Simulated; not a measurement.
# SnPd₃: projected density of states

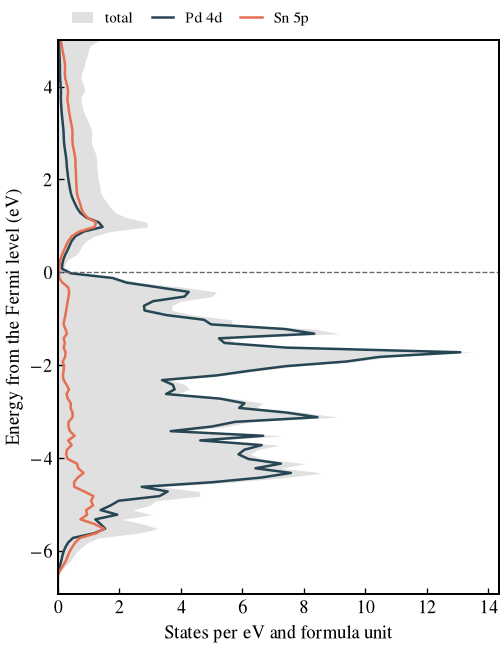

SnPd₃ (space group Pm3̄m, No. 221), with a = 3.967 Å. Computed with LDA (a plane-wave cutoff of 420 eV and 8 × 8 × 8 k-points); the density of states was taken on 12 × 12 × 12 k-points. Zero is the Fermi level. Much of the empty weight without a curve is what the projection leaves unassigned; the run counts them as Pd 5p, though other empty shells have a part in them.

At the Fermi level the density of states is 0.36 states per eV and formula unit, mostly Pd 4d (87 %). The Fermi level lies at a dip of the curve, which within 1.5 eV rises to 9.1 below and 2.9 above. In the bands from −6.3 to 0 eV the Pd 4d states hold 9.3 electrons per atom, on average at −2.7 eV. From the Fermi level filled states run without a break down to −6.3 eV; the lowest 1 eV of this range is a mix of Sn 5p (50 %) and Pd 4d (42 %). The tallest filled peak in the plot stands near −1.7 eV and is almost purely Pd 4d (96 %).

Spin–orbit coupling is left out; with Sn it would split and shift some states.

Run time: 6.2 s on 4 threads of Arm Neoverse V2, shared host (SCF, states at listed k-points, bands and DOS, LDA, SnPd3, 4 atoms, k-mesh 8×8×8, cutoff 420 eV, dense mesh 12×12×12).
